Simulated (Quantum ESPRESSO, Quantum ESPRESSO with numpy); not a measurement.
# SrO: band edges, effective masses and transport, part 4 of 4

How do electrons and holes move in SrO? Find the band edges, their curvature and the transport coefficients against doping.

Quantum ESPRESSO 7.5; DFT PBE, scalar-relativistic, plane waves, PseudoDojo norm-conserving pseudopotentials, table sr-pbe-0.4.1-standard.

So far, gap on the ground-state mesh (eV): step 2 (a first look on a coarse mesh) 3.32; step 3 (ground state) 3.32.

The database entry behind the starting cell differs from later determinations by our own check (about 0.5 % short), so it need not match the best structure at ambient conditions.

## 6. Boltzmann transport at constant relaxation time

Boltzmann transport with one relaxation time: doping only moves the chemical potential, and τ drops out of the Seebeck and Hall coefficients.

This step: DFT PBE, scalar-relativistic, plane waves, PseudoDojo norm-conserving pseudopotentials, table sr-pbe-0.4.1-standard (Quantum ESPRESSO with numpy post-processing).

This step gave:

* hole density-of-states mass at 300 K: 4.65 m_e, all valleys
* electron density-of-states mass at 300 K: 1.21 m_e, all valleys; rough where light
* gap used: 3.320 eV

Rigid bands, constant relaxation time; rows that the mesh does not resolve are left out; x, y and z agree. Transport, by row, the first 40 of 48 rows:

```
T (K)  doping (cm^-3, + holes)  mu - E_VBM (eV)  S x (uV/K)  sigma/tau x (1/(Ω m s))  kappa_e/tau x (W/(m K s))  S² sigma/tau x (W/(m K² s))  R_H, B along z (cm³/C)  Lorenz number (1e-8 V²/K²)  conductivity mass (m_e)  minority/majority carriers  mean S with tau ~ 1/DOS (uV/K)
  300                 -1.00e21            3.612       -37.1                  5.15e19                    3.68e14                      7.08e10                -0.00574                        2.38                    0.547                    5.20e-62                           -23.8
  300                 -3.00e20            3.449       -77.6                  1.59e19                    1.07e14                      9.59e10                 -0.0191                        2.23                    0.531                    9.60e-59                           -53.4
  300                 -1.00e20            3.374        -141                  5.39e18                    3.29e13                      1.07e11                 -0.0573                        2.03                    0.523                    5.30e-57                          -107.4
  300                 -3.00e19            3.325      -231.4                  1.62e18                    9.26e12                      8.68e10                  -0.191                         1.9                    0.522                    1.20e-55                          -191.2
  300                 -1.00e19            3.291        -322                  5.40e17                    3.01e12                      5.60e10                  -0.573                        1.86                    0.522                    1.30e-54                          -278.9
  300                 -3.00e18            3.258      -424.2                  1.62e17                    8.96e11                      2.92e10                   -1.91                        1.84                    0.522                    1.60e-53                            -380
  300                 -1.00e18            3.229      -518.5                  5.40e16                    2.98e11                      1.45e10                   -5.73                        1.84                    0.522                    1.40e-52                          -473.9
  300                 -1.00e17            3.169      -716.7                  5.40e15                    2.98e10                       2.77e9                   -57.3                        1.84                    0.522                    1.40e-50                            -672
  300                  1.00e17           0.2024       929.7                  2.11e15                    1.55e10                       1.83e9                    44.1                        2.44                     1.33                    1.40e-50                           835.9
  300                  1.00e18           0.1429       731.3                  2.11e16                    1.55e11                      1.13e10                    4.41                        2.44                     1.33                    1.40e-52                           637.5
  300                  3.00e18           0.1144       636.8                  6.34e16                    4.64e11                      2.57e10                    1.47                        2.44                     1.33                    1.60e-53                             543
  300                  1.00e19           0.0831       533.4                  2.11e17                    1.55e12                      6.01e10                   0.441                        2.44                     1.33                    1.40e-54                           439.6
  300                  3.00e19           0.0542       439.8                  6.34e17                    4.65e12                      1.23e11                   0.146                        2.44                     1.33                    1.60e-55                           345.9
  300                  1.00e20           0.0212       339.7                  2.11e18                    1.55e13                      2.43e11                  0.0435                        2.45                     1.34                    1.30e-56                           245.4
  300                  3.00e20          -0.0121         255                  6.27e18                    4.64e13                      4.08e11                  0.0142                        2.47                     1.35                    1.20e-57                           158.7
  300                  1.00e21          -0.0566       179.2                  2.04e19                    1.47e14                      6.54e11                 0.00417                         2.4                     1.38                    6.40e-59                            80.8
  600                 -1.00e21            3.605       -71.7                  5.13e19                    6.91e14                      2.63e11                -0.00574                        2.24                    0.549                    5.80e-31                             -48
  600                 -3.00e20            3.433        -138                  1.58e19                    1.94e14                      3.00e11                 -0.0191                        2.05                    0.536                    5.40e-29                          -103.5
  600                 -1.00e20            3.341      -218.4                  5.31e18                    6.14e13                      2.53e11                 -0.0573                        1.93                     0.53                    9.70e-28                          -177.9
  600                 -3.00e19            3.265      -316.7                  1.60e18                    1.79e13                      1.60e11                  -0.191                        1.87                    0.528                    1.40e-26                          -273.4
  600                 -1.00e19            3.205      -409.8                  5.34e17                    5.93e12                      8.96e10                  -0.573                        1.85                    0.528                    1.30e-25                          -365.5
  600                 -3.00e18            3.141        -513                  1.60e17                    1.77e12                      4.21e10                   -1.91                        1.85                    0.528                    1.50e-24                          -468.3
  600                 -1.00e18            3.084      -607.5                  5.34e16                    5.91e11                      1.97e10                   -5.73                        1.84                    0.528                    1.40e-23                          -562.7
  600                 -1.00e17            2.965      -805.8                  5.34e15                    5.91e10                       3.47e9                   -57.3                        1.84                    0.528                    1.40e-21                            -761
  600                  1.00e17           0.4819        1057                  1.90e15                    2.15e10                       2.13e9                    41.9                        1.88                     1.48                    1.40e-21                           958.8
  600                  1.00e18           0.3628       858.7                  1.90e16                    2.15e11                      1.40e10                    4.19                        1.88                     1.48                    1.40e-23                           760.4
  600                  3.00e18            0.306         764                  5.71e16                    6.44e11                      3.33e10                     1.4                        1.88                     1.48                    1.50e-24                           665.8
  600                  1.00e19           0.2437       660.4                  1.90e17                    2.15e12                      8.30e10                   0.418                        1.88                     1.48                    1.40e-25                           562.1
  600                  3.00e19           0.1867       565.9                  5.71e17                    6.43e12                      1.83e11                   0.139                        1.88                     1.48                    1.50e-26                           467.9
  600                  1.00e20           0.1237       462.9                  1.90e18                    2.13e13                      4.07e11                  0.0418                        1.87                     1.48                    1.40e-27                           365.6
  600                  3.00e20           0.0649       370.3                  5.68e18                    6.33e13                      7.78e11                  0.0139                        1.86                     1.49                    1.50e-28                             275
  600                  1.00e21          -0.0039       272.5                  1.87e19                    2.04e14                      1.39e12                 0.00414                        1.82                     1.51                    1.20e-29                           184.6
  900                 -1.00e21            3.593      -102.3                  5.10e19                    9.79e14                      5.33e11                -0.00575                        2.13                    0.553                    2.00e-20                           -71.4
  900                 -3.00e20            3.405      -181.7                  1.56e19                    2.76e14                      5.16e11                 -0.0191                        1.97                    0.541                    7.40e-19                          -142.5
  900                 -1.00e20             3.29        -268                  5.25e18                    8.92e13                      3.77e11                 -0.0574                        1.89                    0.537                    9.80e-18                          -224.9
  900                 -3.00e19            3.187      -368.6                  1.58e18                    2.64e13                      2.15e11                  -0.191                        1.86                    0.535                    1.20e-16                          -323.9
  900                 -1.00e19            3.098      -462.4                  5.27e17                    8.76e12                      1.13e11                  -0.574                        1.85                    0.535                    1.20e-15                          -417.2
  900                 -3.00e18            3.004      -565.8                  1.58e17                    2.62e12                      5.06e10                   -1.91                        1.85                    0.535                    1.30e-14                          -520.4
  900                 -1.00e18            2.918      -660.4                  5.27e16                    8.74e11                      2.30e10                   -5.74                        1.84                    0.535                    1.20e-13                          -614.9
  900                 -1.00e17             2.74      -858.8                  5.27e15                    8.74e10                       3.89e9                   -57.4                        1.84                    0.535                    1.20e-11                          -813.3
```

Mean of the diagonal. The Seebeck coefficient by p-type doping:

```
p-type doping (cm^-3)  300 K (μV/K)  600 K (μV/K)  900 K (μV/K)
               1.0e17           930          1057          1111
               1.0e18           731           859           912
               3.0e18           637           764           818
               1.0e19           533           660           714
               3.0e19           440           566           619
               1.0e20           340           463           516
               3.0e20           255           370           422
               1.0e21           179           272           320
```

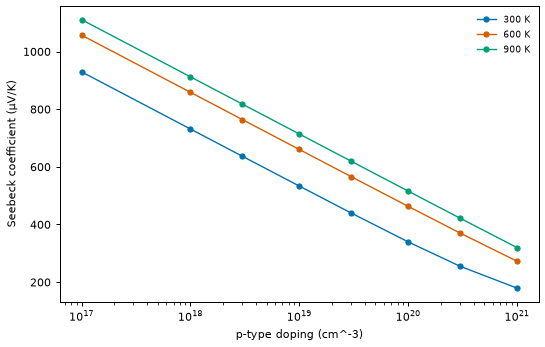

Seebeck coefficient, plotted against p-type doping.

The density of states has structure finer than the step of the table below, so its rows give means over 0.5 eV, whole bins alone (the curve runs from -1.5 to 4.78 eV). Peaks (eV: height): -0.46: 7.61.

Density of states against energy, zero at the valence-band maximum; means over each step:

```
energy (eV)  density of states (states/eV/cell)
       -1.0                                3.60
       -0.5                                4.97
        0.0                                1.01
        0.5                                   0
        1.0                                   0
        1.5                                   0
        2.0                                   0
        2.5                                   0
        3.0                                   0
        3.5                               0.122
        4.0                               0.296
        4.5                               0.470
```

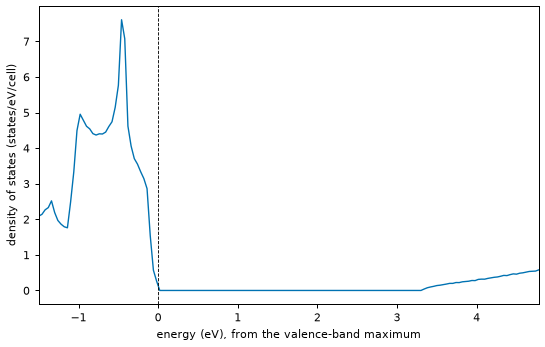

Density of states against energy.

Settings: bands on 22×22×22 points, 2036 star functions (5 a point), sums on 120×120×120; no shift of the gap.

The thermal density-of-states mass of electrons, 1.2 mₑ, agrees with 1.2 mₑ from the curvature and the valley count.

## 7. Outcome

```yaml
gap: 3.320 eV, indirect
valence_band_maximum: Γ
conduction_band_minimum: X
electron_masses_m: 0.398, 0.398, 1.22
electron_valleys: 3
hole_masses_along_100_from_the_top_branch_down_m: 4.28, 4.28, 0.327
hole_masses_along_111_from_the_top_branch_down_m: 1.28, 1.28, 0.512
seebeck_coefficient_at_300_k_n_type_1e19_cm_minus3_x_y_z: -322, -322, -322 µV/K
seebeck_coefficient_at_300_k_p_type_1e19_cm_minus3_x_y_z: 533, 533, 533 µV/K
```

**Reading.** SrO has an indirect gap of 3.32 eV at this level, from Γ to X, with conductivity masses of 0.51 mₑ (from the curvature) for electrons and 1.3 mₑ (thermal average) for holes. The conduction valley is strongly anisotropic: its heaviest mass is 3.1 times its lightest. The valence top is 3-fold degenerate, so holes have several branches whose masses depend on direction. Spin–orbit coupling, left out here, would split a branch off, which lowers the hole density of states and the p-type Seebeck coefficient. At 1e20 cm⁻³ and 300 K the power factor over τ is larger for holes, by a factor of 2.3; equal relaxation times are assumed, which favours heavy bands. Between 1e17 and 1e18 cm⁻³ the Seebeck coefficient of holes falls by 198 µV/K, the (k/e) ln 10 = 198 µV/K a decade of a non-degenerate gas. At 300 K and 1e18 cm⁻³ the holes give a Lorenz number of 2.44e-8 V²/K², against 1.86e-8 for one parabolic band: non-parabolic or further bands raise it, and so does an edge that the interpolation resolves poorly, so the value is rough. Semilocal functionals usually give gaps that are too small, and light masses that are too light along with them. Spin–orbit coupling is left out, which can shift and split bands of the heavier elements.

Wall times in the study that this comes from, which may hold more runs than are used here (Quantum ESPRESSO's pw.x, PBE, SrO, 2 atoms, cutoff 84 Ry), all on 4 MPI ranks of Intel Xeon 6975P-C (Granite Rapids), shared host:

| run | k-mesh | dense mesh | wall time |
| --- | --- | --- | --- |
| SCF | 6×6×6 | – | 2.5 s |
| SCF | 8×8×8 | – | 4.8 s |
| states at fixed density | 22×22×22 | 22×22×22 | 22 s |
| bands at fixed density | – | – | 16 s |

Each time is that of one step. Some steps read the files of earlier runs, which need not all be listed here.

[Launcher and loader lines and one remark on files are left out of these logs.]

[Logs are printed without paths, hosts, clocks, repeated set-up lines and the standing remarks that a program may print on its own settings, such as how far it seeks lower states.]

[Hosts, paths, dates, database ids (printed as entryN), source tags and the programs' standing remarks are cut or masked in the printed files.]
